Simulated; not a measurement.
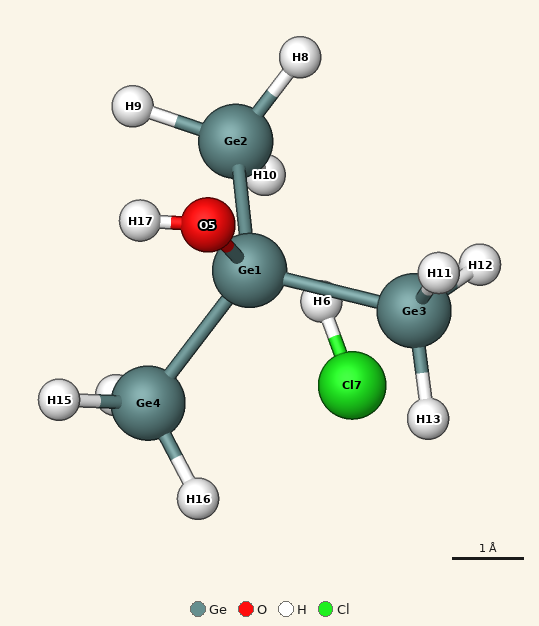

**Figure 1.** The structure as given in the input (ball-and-stick view, seen at a tilt; atoms are numbered from 1 in the order of the input). Sticks mark near contacts. Bond lengths as drawn: Cl–H 1.29 Å, Ge–Ge 2.43 to 2.44 Å, Ge–H 1.54 to 1.55 Å, Ge–O 1.80 Å and H–O 0.96 Å.

# Ge₄H₁₁ClO: single-point calculation

Ge₄H₁₁ClO, computed with RKS PBE0-D4/def2-TZVPP.

The geometry is the reactant side of a reaction. The reaction was set up to form Ge1–Cl7 and Ge2–H6 and to break Ge1–Ge2 and H6–Cl7 (atoms counted from 1 in the order of the input); sticks are drawn by distance alone. The geometry comes from this level: PBE0-D4/def2-TZVP.

**What the program printed**
```
Functional definition: PBE0
  name "PBE0"
  cite "Adamo & Barone, J. Chem. Phys. 110, 6158 (1999) doi:10.1063/1.478522"
  cite "Perdew, Burke & Ernzerhof, Phys. Rev. Lett. 77, 3865 (1996) doi:10.1103/PhysRevLett.77.3865"
  parent pbe
  parameter a = 0.25
  parameter kappa = 0.804
  parameter beta = 0.06672455060314922
  exchange = (1 - a)*pbe_x(kappa = kappa, mu = beta*pi^2/3) + a*exact_x
  correlation = pbe_c(beta = beta)
2729 factors; their error is unknown
mean field evaluation 1: about -240783.0978 eV, gradient 6.2e1 eV
mean field evaluation 2: about -240762.4534 eV, gradient 1.2e2 eV
mean field evaluation 4: about -240788.5480 eV, gradient 5.9e0 eV
mean field evaluation 8: about -240788.5833 eV, gradient 8.9e-2 eV
mean field evaluation 16: about -240789.6954 eV, gradient 8.5e-5 eV
mean field -240789.69536318 eV, -8848.8580914791 hartree, gradient 8.5e-5 eV, S^2 0.000000; 0 other end points of the search recorded, 0 dependent functions left out
reference -240789.69540771 eV, -8848.8580931158 hartree; 82, 82 occupied and 337, 337 virtual orbitals, 2729 factors
Total energy: -240790.16376489 eV, -8848.8753049247 hartree
```

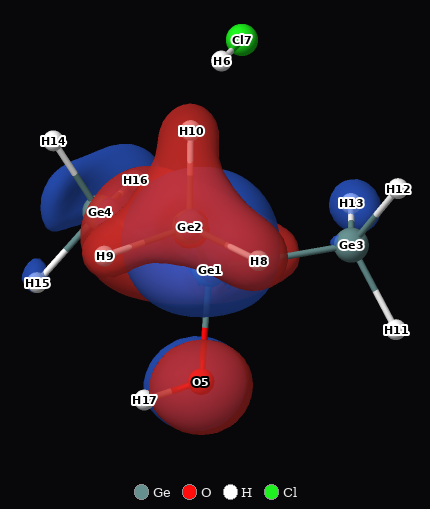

**Figure 2.** One frontier orbital at ±0.1 Å⁻³ᐟ² (blue and red are the two phases), seen from the side. The HOMO, at −7.36 eV. Its weight (Hirshfeld) is mainly on Ge2 (25 %), Ge1 (25 %), O5 (20 %) and Ge4 (15 %).

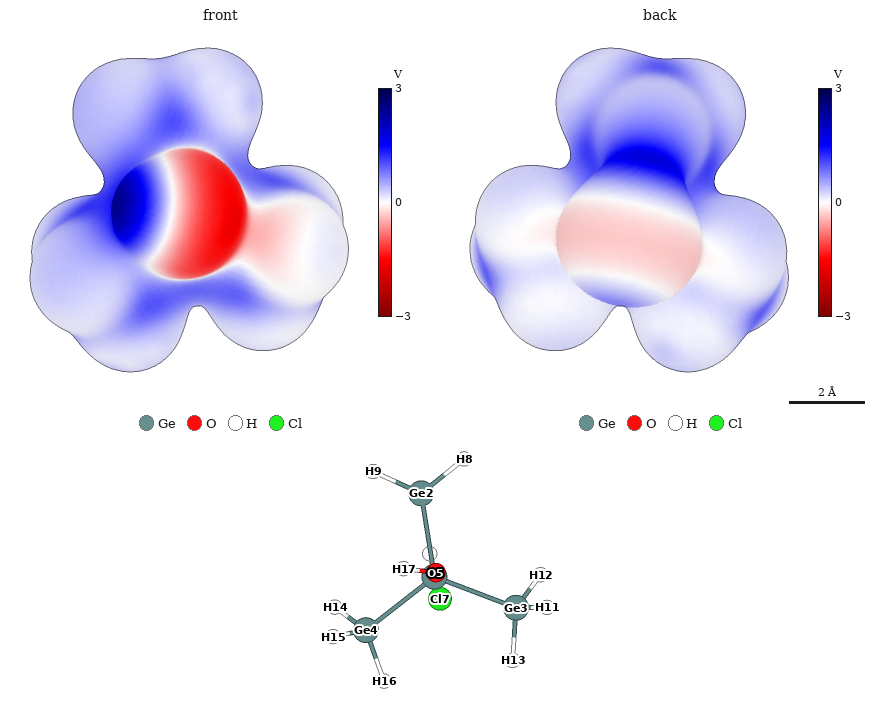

**Figure 3.** The electrostatic potential painted on the density surface at 0.002 e/bohr³, seen at a tilt and from behind; red is negative and blue positive. The bare structure is drawn below in the same view.

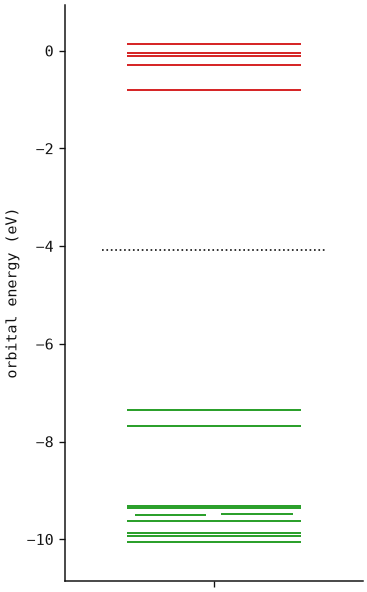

**Figure 4.** Orbital energies near the frontier; the dotted line parts filled from empty levels, and levels within 0.02 eV of each other stand side by side. Highest filled −7.36 eV, lowest empty −0.80 eV, 6.56 eV apart.

This output came from the following input.

**The input**
```yaml
crystal:
  periodic: [false, false, false]
  atoms:
    - {symbol: Ge, position_ang: [-0.215361, -0.496083, -0.496752]}
    - {symbol: Ge, position_ang: [1.915334, -1.094194, 0.539722]}
    - {symbol: Ge, position_ang: [-0.013822, 1.429960, -1.968917]}
    - {symbol: Ge, position_ang: [-1.977322, -0.351115, 1.188710]}
    - {symbol: O, position_ang: [-0.636601, -1.832745, -1.633036]}
    - {symbol: H, position_ang: [1.306545, 1.634041, 1.782638]}
    - {symbol: Cl, position_ang: [0.398833, 2.526890, 1.605575]}
    - {symbol: H, position_ang: [3.051752, -1.171081, -0.492459]}
    - {symbol: H, position_ang: [1.812571, -2.443441, 1.273552]}
    - {symbol: H, position_ang: [2.331251, -0.043124, 1.599426]}
    - {symbol: H, position_ang: [-0.087854, 0.931470, -3.420203]}
    - {symbol: H, position_ang: [1.331880, 2.136649, -1.743239]}
    - {symbol: H, position_ang: [-1.152384, 2.427506, -1.708559]}
    - {symbol: H, position_ang: [-1.390045, -0.259507, 2.606358]}
    - {symbol: H, position_ang: [-2.817508, -1.640940, 1.095963]}
    - {symbol: H, position_ang: [-2.895322, 0.855495, 0.943428]}
    - {symbol: H, position_ang: [-0.961945, -2.609682, -1.172007]}
basis:
  gaussian: {orbitals: def2-TZVPP}
hamiltonian: {xc: pbe0, dispersion: d4}
output: {orbitals: {seedname: orbitals}}
```

Launch command:
```bash
dft run in.yaml --threads 4 --pin off --events-out ev --progress --plain --max-ram 66560MiB --backend cuda --devices 0, --max-vram 37GiB
```

**Key numbers**

- outcome: converged
- total energy: −240790.1638 eV
- mean-field energy: −240789.6954 eV
- dispersion energy: −0.4684 eV
- SCF solution under orbital rotations: stable
- HOMO: −7.36 eV
- LUMO: −0.80 eV
- hardware: 4 CPU threads and a GPU, shared host
- wall time: 12 s (CPU time 7.4 s; the host was busy)
- peak memory: 0.96 GiB

Hardware: one NVIDIA H100 GPU, with 4 threads of AMD EPYC 7R13. The machine and GPU were shared with other jobs. The program was a development build.
